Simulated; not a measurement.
# Atoms in YOF

YOF (space group R3̄m, No. 166), a = 3.774 Å and c = 18.819 Å. This is the relaxed structure, by PBEsol.

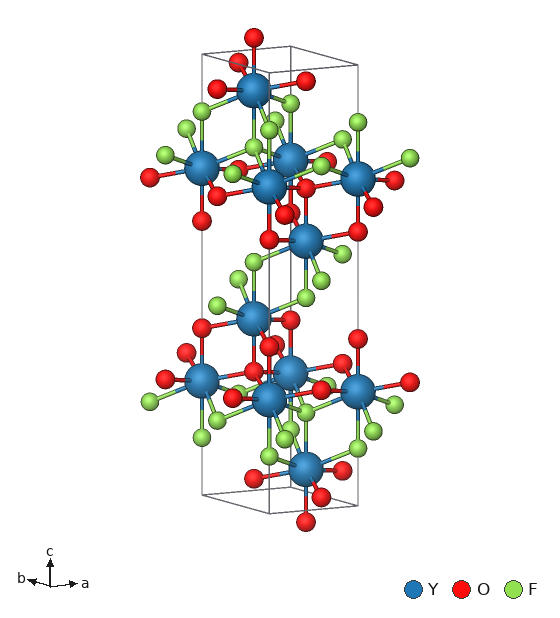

Thin lines mark the conventional cell. Atoms beyond the cell are drawn where they complete the neighbours of those inside.

## Exercises

1. How many F or O atoms surround each Y, and how are they arranged?
2. And seen from O: to which atoms is it bound?
3. And seen from F: to which atoms is it bound?

## Answers

1. Four O and four F, at the corners of a distorted cube, four at 2.25 Å and four at 2.42 Å.
2. To four Y.
3. To four Y.

Whether YOF takes this structure at room conditions isn't tested here.

Run time: 29 s on 2 threads of Arm Neoverse V2, shared host (cell relaxation, PBEsol, YOF, 6 atoms, k-mesh 9×9×9, cutoff 420 eV).
